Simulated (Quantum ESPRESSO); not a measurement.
## Run report: Sc$_{3}$BC$_{3}$, band-structure run (part 1 of 3)

The run: band-structure run of Sc$_{3}$BC$_{3}$ (P4/mmm, 7 atoms in the cell). Method and program: Kohn-Sham DFT of a periodic cell, PBEsol with rVV10, GBRV 1.5 PBEsol, no spin polarisation (Quantum ESPRESSO 7.5).

The structure was made by swapping elements on the sites of another compound; it need not be a known phase.

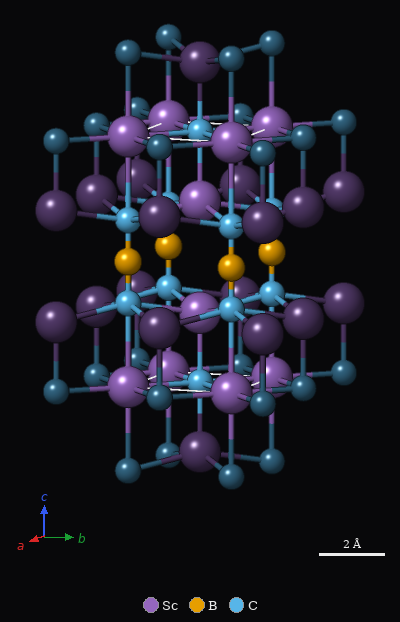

**Figure 1.** The structure (ball-and-stick view of the cell of the calculation, seen slightly off an axis; neighbours outside the cell are drawn fainter). An atom can appear more than once, as a periodic image.

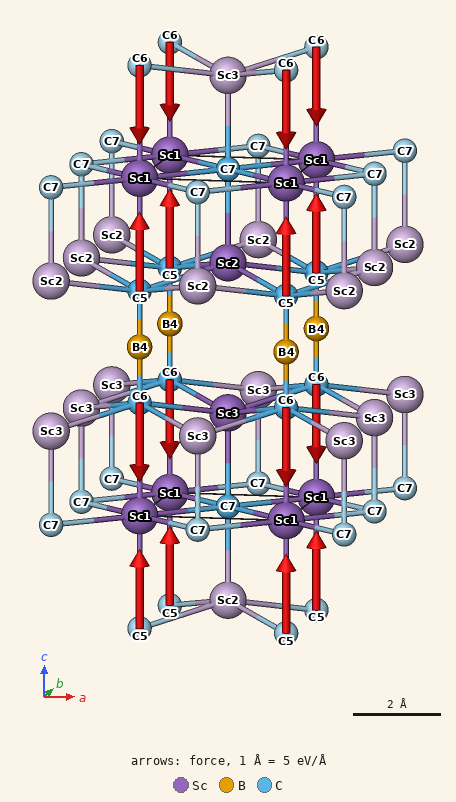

**Figure 2.** Forces on the atoms as red arrows (ball-and-stick view of the cell of the calculation, seen slightly off an axis; neighbours outside the cell are drawn fainter; atoms are numbered from 1 in the order of the input); the smallest are left out. The largest act on C5, C6 (9.32 eV/Å). The geometry is not a stationary point of this energy.

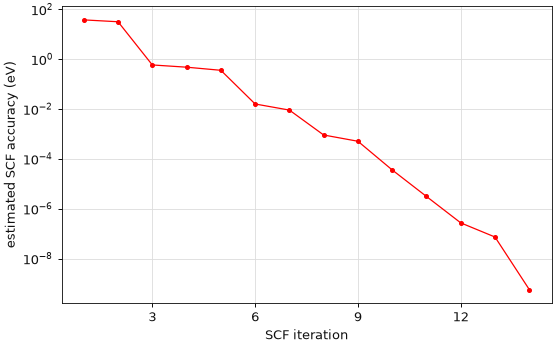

**Figure 3.** Convergence of the self-consistent field: estimated SCF accuracy against the iteration. The field takes 14 iterations in all.

The input and output of the run follow.

The input
```
&CONTROL
  calculation = 'scf'
  prefix = 'pwscf'
  outdir = './tmp'
  pseudo_dir = './pseudo'
  tprnfor = .true.
  tstress = .true.
  disk_io = 'low'
/
&SYSTEM
  ibrav = 0
  nat = 7
  ntyp = 3
  ecutwfc = 45
  ecutrho = 360
  nbnd = 33
  input_dft = 'sla+pw+psx+psc+vv10'
  occupations = 'smearing'
  smearing = 'mv'
  degauss = 0.01469973
/
&ELECTRONS
  conv_thr = 1.4d-09
  electron_maxstep = 120
  mixing_beta = 0.5
/
ATOMIC_SPECIES
Sc    44.9559 sc_pbesol_v1.uspp.F.UPF
B     10.8100 b_pbesol_v1.4.uspp.F.UPF
C     12.0110 c_pbesol_v1.2.uspp.F.UPF
CELL_PARAMETERS angstrom
   3.4539586800    0.0000000000    0.0000000000
   0.0000000000    3.4539586800    0.0000000000
   0.0000000000    0.0000000000    7.8880991200
ATOMIC_POSITIONS crystal
Sc     0.0000000000    0.0000000000    0.0000000000
Sc     0.5000000000    0.5000000000    0.7224618200
Sc     0.5000000000    0.5000000000    0.2775381800
B      0.0000000000    0.0000000000    0.5000000000
C      0.0000000000    0.0000000000    0.6657543800
C      0.0000000000    0.0000000000    0.3342456200
C      0.5000000000    0.5000000000    0.0000000000
K_POINTS automatic
8 8 4 0 0 0
```

File pp_density.in
```
&INPUTPP
  prefix = 'pwscf'
  outdir = './tmp'
  filplot = 'density.dat'
  plot_num = 0
/
&PLOT
  nfile = 1
  filepp(1) = 'density.dat'
  iflag = 3
  output_format = 6
  fileout = 'density.cube'
/
```

File pp_potential.in
```
&INPUTPP
  prefix = 'pwscf'
  outdir = './tmp'
  filplot = 'potential.dat'
  plot_num = 11
/
&PLOT
  nfile = 1
  filepp(1) = 'potential.dat'
  iflag = 3
  output_format = 6
  fileout = 'potential.cube'
/
```

File bands.in
```
&CONTROL
  calculation = 'bands'
  prefix = 'pwscf'
  outdir = './tmp'
  pseudo_dir = './pseudo'
  disk_io = 'low'
  verbosity = 'high'
/
&SYSTEM
  ibrav = 0
  nat = 7
  ntyp = 3
  ecutwfc = 45
  ecutrho = 360
  nbnd = 33
  input_dft = 'sla+pw+psx+psc+vv10'
  occupations = 'smearing'
  smearing = 'mv'
  degauss = 0.01469973
/
&ELECTRONS
  conv_thr = 1d-08
  electron_maxstep = 120
  mixing_beta = 0.5
  diago_full_acc = .true.
/
ATOMIC_SPECIES
Sc    44.9559 sc_pbesol_v1.uspp.F.UPF
B     10.8100 b_pbesol_v1.4.uspp.F.UPF
C     12.0110 c_pbesol_v1.2.uspp.F.UPF
CELL_PARAMETERS angstrom
   3.4539586800    0.0000000000    0.0000000000
   0.0000000000    3.4539586800    0.0000000000
   0.0000000000    0.0000000000    7.8880991200
ATOMIC_POSITIONS crystal
Sc     0.0000000000    0.0000000000    0.0000000000
Sc     0.5000000000    0.5000000000    0.7224618200
Sc     0.5000000000    0.5000000000    0.2775381800
B      0.0000000000    0.0000000000    0.5000000000
C      0.0000000000    0.0000000000    0.6657543800
C      0.0000000000    0.0000000000    0.3342456200
C      0.5000000000    0.5000000000    0.0000000000
K_POINTS crystal
60
 0.0000000000  0.0000000000  0.0000000000 1
 0.0000000000  0.0833333333  0.0000000000 1
 0.0000000000  0.1666666667  0.0000000000 1
 0.0000000000  0.2500000000  0.0000000000 1
 0.0000000000  0.3333333333  0.0000000000 1
 0.0000000000  0.4166666667  0.0000000000 1
 0.0000000000  0.5000000000  0.0000000000 1
 0.0714285714  0.5000000000  0.0000000000 1
 0.1428571429  0.5000000000  0.0000000000 1
 0.2142857143  0.5000000000  0.0000000000 1
 0.2857142857  0.5000000000  0.0000000000 1
 0.3571428571  0.5000000000  0.0000000000 1
 0.4285714286  0.5000000000  0.0000000000 1
 0.5000000000  0.5000000000  0.0000000000 1
 0.4500000000  0.4500000000  0.0000000000 1
 0.4000000000  0.4000000000  0.0000000000 1
 0.3500000000  0.3500000000  0.0000000000 1
 0.3000000000  0.3000000000  0.0000000000 1
 0.2500000000  0.2500000000  0.0000000000 1
 0.2000000000  0.2000000000  0.0000000000 1
 0.1500000000  0.1500000000  0.0000000000 1
 0.1000000000  0.1000000000  0.0000000000 1
 0.0500000000  0.0500000000  0.0000000000 1
 0.0000000000  0.0000000000  0.0000000000 1
 0.0000000000  0.0000000000  0.2500000000 1
 0.0000000000  0.0000000000  0.5000000000 1
 0.0000000000  0.0714285714  0.5000000000 1
 0.0000000000  0.1428571429  0.5000000000 1
 0.0000000000  0.2142857143  0.5000000000 1
 0.0000000000  0.2857142857  0.5000000000 1
 0.0000000000  0.3571428571  0.5000000000 1
 0.0000000000  0.4285714286  0.5000000000 1
 0.0000000000  0.5000000000  0.5000000000 1
 0.0625000000  0.5000000000  0.5000000000 1
 0.1250000000  0.5000000000  0.5000000000 1
 0.1875000000  0.5000000000  0.5000000000 1
 0.2500000000  0.5000000000  0.5000000000 1
 0.3125000000  0.5000000000  0.5000000000 1
 0.3750000000  0.5000000000  0.5000000000 1
 0.4375000000  0.5000000000  0.5000000000 1
 0.5000000000  0.5000000000  0.5000000000 1
 0.4545454545  0.4545454545  0.5000000000 1
 0.4090909091  0.4090909091  0.5000000000 1
 0.3636363636  0.3636363636  0.5000000000 1
 0.3181818182  0.3181818182  0.5000000000 1
 0.2727272727  0.2727272727  0.5000000000 1
 0.2272727273  0.2272727273  0.5000000000 1
 0.1818181818  0.1818181818  0.5000000000 1
 0.1363636364  0.1363636364  0.5000000000 1
 0.0909090909  0.0909090909  0.5000000000 1
 0.0454545455  0.0454545455  0.5000000000 1
 0.0000000000  0.0000000000  0.5000000000 1
 0.0000000000  0.5000000000  0.0000000000 1
 0.0000000000  0.5000000000  0.1666666667 1
 0.0000000000  0.5000000000  0.3333333333 1
 0.0000000000  0.5000000000  0.5000000000 1
 0.5000000000  0.5000000000  0.0000000000 1
 0.5000000000  0.5000000000  0.1666666667 1
 0.5000000000  0.5000000000  0.3333333333 1
 0.5000000000  0.5000000000  0.5000000000 1
```

Command:
```bash
OMP_NUM_THREADS=1 pw.x -in pw.in > pw.out
OMP_NUM_THREADS=1 pp.x -in pp_density.in > pp_density.out
OMP_NUM_THREADS=1 pp.x -in pp_potential.in > pp_potential.out
OMP_NUM_THREADS=1 pw.x -in bands.in > bands.out
```

Log
```
This program is part of the open-source Quantum ESPRESSO suite
     for quantum simulation of materials; please cite
         "P. Giannozzi et al., J. Phys.:Condens. Matter 21 395502 (2009);
         "P. Giannozzi et al., J. Phys.:Condens. Matter 29 465901 (2017);
         "P. Giannozzi et al., J. Chem. Phys. 152 154105 (2020);
          URL
     in publications or presentations arising from this work. More details at

     IMPORTANT: XC functional enforced from input :
     Exchange-correlation= SLA+PW+PSX+PSC+VV10
                           (   1   4  10   8  26   0   0)
     Any further DFT definition will be discarded
     Please, verify this is what you really want

     Message from routine setup:
     using ibrav=0 with symmetry is DISCOURAGED, use correct ibrav instead

     G-vector sticks info
     --------------------
     sticks:   dense  smooth     PW     G-vecs:    dense   smooth      PW
     Sum        1217     609    185                73099    25919    4403

     Using Slab Decomposition

     bravais-lattice index     =            0
     lattice parameter (alat)  =       6.5270  a.u.
     unit-cell volume          =     635.0432 (a.u.)^3
     number of atoms/cell      =            7
     number of atomic types    =            3
     number of electrons       =        48.00
     number of Kohn-Sham states=           33
     kinetic-energy cutoff     =      45.0000  Ry
     charge density cutoff     =     360.0000  Ry
     scf convergence threshold =      1.4E-09
     mixing beta               =       0.5000
     number of iterations used =            8  plain     mixing
     Exchange-correlation= SLA+PW+PSX+PSC+VV10
                           (   1   4  10   8  26   0   0)

     celldm(1)=   6.527036  celldm(2)=   0.000000  celldm(3)=   0.000000
     celldm(4)=   0.000000  celldm(5)=   0.000000  celldm(6)=   0.000000

     crystal axes: (cart. coord. in units of alat)
               a(1) = (   1.000000   0.000000   0.000000 )
               a(2) = (   0.000000   1.000000   0.000000 )
               a(3) = (   0.000000   0.000000   2.283785 )

     reciprocal axes: (cart. coord. in units 2 pi/alat)
               b(1) = (  1.000000  0.000000  0.000000 )
               b(2) = (  0.000000  1.000000  0.000000 )
               b(3) = (  0.000000  0.000000  0.437870 )

     PseudoPot. # 1 for Sc read from file:
     sc_pbesol_v1.uspp.F.UPF
     Pseudo is Ultrasoft + core correction, Zval = 11.0
     Generated by new atomic code, or converted to UPF format
     Using radial grid of  849 points,  6 beta functions with:
                l(1) =   0
                l(2) =   0
                l(3) =   1
                l(4) =   1
                l(5) =   2
                l(6) =   2
     Q(r) pseudized with  6 coefficients,  rinner =    1.200   1.200   1.200
                                                       1.200   1.200

     PseudoPot. # 2 for B  read from file:
     b_pbesol_v1.4.uspp.F.UPF
     Pseudo is Ultrasoft + core correction, Zval =  3.0
     Generated by new atomic code, or converted to UPF format
     Using radial grid of  781 points,  4 beta functions with:
                l(1) =   0
                l(2) =   0
                l(3) =   1
                l(4) =   1
     Q(r) pseudized with  8 coefficients,  rinner =    1.100   1.100   1.100

     PseudoPot. # 3 for C  read from file:
     c_pbesol_v1.2.uspp.F.UPF
     Pseudo is Ultrasoft + core correction, Zval =  4.0
     Generated by new atomic code, or converted to UPF format
     Using radial grid of  721 points,  4 beta functions with:
                l(1) =   0
                l(2) =   0
                l(3) =   1
                l(4) =   1
     Q(r) pseudized with  8 coefficients,  rinner =    1.100   1.100   1.100

     atomic species   valence    mass     pseudopotential
     Sc               11.00    44.95590     Sc( 1.00)
     B                 3.00    10.81000     B ( 1.00)
     C                 4.00    12.01100     C ( 1.00)

     16 Sym. Ops., with inversion, found

   Cartesian axes

     site n.     atom                  positions (alat units)
         1        Sc     tau(   1) = (   0.0000000   0.0000000   0.0000000  )
         2        Sc     tau(   2) = (   0.5000000   0.5000000   1.6499475  )
         3        Sc     tau(   3) = (   0.5000000   0.5000000   0.6338375  )
         4        B      tau(   4) = (   0.0000000   0.0000000   1.1418925  )
         5        C      tau(   5) = (   0.0000000   0.0000000   1.5204399  )
         6        C      tau(   6) = (   0.0000000   0.0000000   0.7633451  )
         7        C      tau(   7) = (   0.5000000   0.5000000   0.0000000  )

     number of k points=    45  Marzari-Vanderbilt smearing, width (Ry)=  0.0147
                       cart. coord. in units 2pi/alat
        k(    1) = (   0.0000000   0.0000000   0.0000000), wk =   0.0078125
        k(    2) = (   0.0000000   0.0000000   0.1094674), wk =   0.0156250
        k(    3) = (   0.0000000   0.0000000  -0.2189348), wk =   0.0078125
        k(    4) = (   0.0000000   0.1250000   0.0000000), wk =   0.0312500
        k(    5) = (   0.0000000   0.1250000   0.1094674), wk =   0.0625000
        k(    6) = (   0.0000000   0.1250000  -0.2189348), wk =   0.0312500
        k(    7) = (   0.0000000   0.2500000   0.0000000), wk =   0.0312500
        k(    8) = (   0.0000000   0.2500000   0.1094674), wk =   0.0625000
        k(    9) = (   0.0000000   0.2500000  -0.2189348), wk =   0.0312500
        k(   10) = (   0.0000000   0.3750000   0.0000000), wk =   0.0312500
        k(   11) = (   0.0000000   0.3750000   0.1094674), wk =   0.0625000
        k(   12) = (   0.0000000   0.3750000  -0.2189348), wk =   0.0312500
        k(   13) = (   0.0000000  -0.5000000   0.0000000), wk =   0.0156250
        k(   14) = (   0.0000000  -0.5000000   0.1094674), wk =   0.0312500
        k(   15) = (   0.0000000  -0.5000000  -0.2189348), wk =   0.0156250
        k(   16) = (   0.1250000   0.1250000   0.0000000), wk =   0.0312500
        k(   17) = (   0.1250000   0.1250000   0.1094674), wk =   0.0625000
        k(   18) = (   0.1250000   0.1250000  -0.2189348), wk =   0.0312500
        k(   19) = (   0.1250000   0.2500000   0.0000000), wk =   0.0625000
        k(   20) = (   0.1250000   0.2500000   0.1094674), wk =   0.1250000
        k(   21) = (   0.1250000   0.2500000  -0.2189348), wk =   0.0625000
        k(   22) = (   0.1250000   0.3750000   0.0000000), wk =   0.0625000
        k(   23) = (   0.1250000   0.3750000   0.1094674), wk =   0.1250000
        k(   24) = (   0.1250000   0.3750000  -0.2189348), wk =   0.0625000
        k(   25) = (   0.1250000  -0.5000000   0.0000000), wk =   0.0312500
        k(   26) = (   0.1250000  -0.5000000   0.1094674), wk =   0.0625000
        k(   27) = (   0.1250000  -0.5000000  -0.2189348), wk =   0.0312500
        k(   28) = (   0.2500000   0.2500000   0.0000000), wk =   0.0312500
        k(   29) = (   0.2500000   0.2500000   0.1094674), wk =   0.0625000
        k(   30) = (   0.2500000   0.2500000  -0.2189348), wk =   0.0312500
        k(   31) = (   0.2500000   0.3750000   0.0000000), wk =   0.0625000
        k(   32) = (   0.2500000   0.3750000   0.1094674), wk =   0.1250000
        k(   33) = (   0.2500000   0.3750000  -0.2189348), wk =   0.0625000
        k(   34) = (   0.2500000  -0.5000000   0.0000000), wk =   0.0312500
        k(   35) = (   0.2500000  -0.5000000   0.1094674), wk =   0.0625000
        k(   36) = (   0.2500000  -0.5000000  -0.2189348), wk =   0.0312500
        k(   37) = (   0.3750000   0.3750000   0.0000000), wk =   0.0312500
        k(   38) = (   0.3750000   0.3750000   0.1094674), wk =   0.0625000
        k(   39) = (   0.3750000   0.3750000  -0.2189348), wk =   0.0312500
        k(   40) = (   0.3750000  -0.5000000   0.0000000), wk =   0.0312500
        k(   41) = (   0.3750000  -0.5000000   0.1094674), wk =   0.0625000
        k(   42) = (   0.3750000  -0.5000000  -0.2189348), wk =   0.0312500
        k(   43) = (  -0.5000000  -0.5000000   0.0000000), wk =   0.0078125
        k(   44) = (  -0.5000000  -0.5000000   0.1094674), wk =   0.0156250
        k(   45) = (  -0.5000000  -0.5000000  -0.2189348), wk =   0.0078125

     Dense  grid:    73099 G-vectors     FFT dimensions: (  40,  40,  96)

     Smooth grid:    25919 G-vectors     FFT dimensions: (  27,  27,  64)

     Check: negative core charge=   -0.000002

     Initial potential from superposition of free atoms

     starting charge      47.9928, renormalised to      48.0000

Carrying out rVV10 run using the following parameters:
Nqs =      20    Nr_points =    1024   r_max =   100.000
b_value =  6.30000    beta =  0.00901
     q_mesh =  0.00010000  0.00030000  0.00058939  0.00100810
               0.00161396  0.00249058  0.00375900  0.00559430
               0.00824984  0.01209221  0.01765183  0.02569619
               0.03733578  0.05417739  0.07854596  0.11380545
               0.16482331  0.23864234  0.34545298  0.50000000

Gradients computed in Reciprocal space

     Starting wfcs are   55 randomized atomic wfcs

     Self-consistent Calculation

     iteration #  1     ecut=    45.00 Ry     beta= 0.50
     Davidson diagonalization with overlap
     ethr =  1.00E-02,  avg # of iterations =  2.0

     total energy              =    -322.45654317 Ry
     estimated scf accuracy    <       2.76887209 Ry

     iteration #  2     ecut=    45.00 Ry     beta= 0.50
     Davidson diagonalization with overlap
     ethr =  5.77E-03,  avg # of iterations =  4.0

     total energy              =    -323.00628763 Ry
     estimated scf accuracy    <       2.36631722 Ry

     iteration #  3     ecut=    45.00 Ry     beta= 0.50
     Davidson diagonalization with overlap
     ethr =  4.93E-03,  avg # of iterations =  3.6

     total energy              =    -323.44769596 Ry
     estimated scf accuracy    <       0.04331213 Ry

     iteration #  4     ecut=    45.00 Ry     beta= 0.50
     Davidson diagonalization with overlap
     ethr =  9.02E-05,  avg # of iterations =  5.4

     total energy              =    -323.45976913 Ry
     estimated scf accuracy    <       0.03506288 Ry

     iteration #  5     ecut=    45.00 Ry     beta= 0.50
     Davidson diagonalization with overlap
     ethr =  7.30E-05,  avg # of iterations =  5.5

     total energy              =    -323.46203690 Ry
     estimated scf accuracy    <       0.02641238 Ry

     iteration #  6     ecut=    45.00 Ry     beta= 0.50
     Davidson diagonalization with overlap
     ethr =  5.50E-05,  avg # of iterations =  3.0

     total energy              =    -323.46573367 Ry
     estimated scf accuracy    <       0.00118754 Ry

     iteration #  7     ecut=    45.00 Ry     beta= 0.50
     Davidson diagonalization with overlap
     c_bands:  1 eigenvalues not converged
     ethr =  2.47E-06,  avg # of iterations = 10.0

     total energy              =    -323.46595598 Ry
     estimated scf accuracy    <       0.00067059 Ry

     iteration #  8     ecut=    45.00 Ry     beta= 0.50
     Davidson diagonalization with overlap
     ethr =  1.40E-06,  avg # of iterations =  2.8

     total energy              =    -323.46599887 Ry
     estimated scf accuracy    <       0.00006688 Ry

     iteration #  9     ecut=    45.00 Ry     beta= 0.50
     Davidson diagonalization with overlap
     ethr =  1.39E-07,  avg # of iterations =  4.3

     total energy              =    -323.46602454 Ry
     estimated scf accuracy    <       0.00003777 Ry

     iteration # 10     ecut=    45.00 Ry     beta= 0.50
     Davidson diagonalization with overlap
     ethr =  7.87E-08,  avg # of iterations =  2.4

     total energy              =    -323.46602809 Ry
     estimated scf accuracy    <       0.00000264 Ry

     iteration # 11     ecut=    45.00 Ry     beta= 0.50
     Davidson diagonalization with overlap
     ethr =  5.49E-09,  avg # of iterations =  4.1

     total energy              =    -323.46602912 Ry
     estimated scf accuracy    <       0.00000023 Ry

     iteration # 12     ecut=    45.00 Ry     beta= 0.50
     Davidson diagonalization with overlap
     ethr =  4.87E-10,  avg # of iterations =  4.3

     total energy              =    -323.46602917 Ry
     estimated scf accuracy    <       0.00000002 Ry

     iteration # 13     ecut=    45.00 Ry     beta= 0.50
     Davidson diagonalization with overlap
     ethr =  3.64E-11,  avg # of iterations =  4.1

     total energy              =    -323.46602918 Ry
     estimated scf accuracy    <          5.4E-09 Ry

     iteration # 14     ecut=    45.00 Ry     beta= 0.50
     Davidson diagonalization with overlap
     ethr =  1.13E-11,  avg # of iterations =  3.6

     End of self-consistent calculation

          k = 0.0000 0.0000 0.0000 (  3231 PWs)   bands (ev):

   -39.2607 -39.2526 -39.0397 -18.1166 -18.1061 -17.9075 -17.9075 -17.8878
   -17.8878 -17.8181 -17.6274 -17.6274  -2.9958  -1.4045   0.1534   4.8453
     5.8422   7.1889   7.1889   8.2631   9.4577   9.7866   9.7866  10.0044
    10.0044  10.4041  10.9651  11.3031  11.6306  11.6306  12.3493  12.7591
    13.2516

          k = 0.0000 0.0000 0.1095 (  3200 PWs)   bands (ev):
```

Time and hardware: the Quantum ESPRESSO run behind this (7 atoms in its input) needed 3.8 min of wall time on one thread of Intel Xeon Platinum 8488C (Sapphire Rapids). The host was shared with other jobs, which can slow a run.
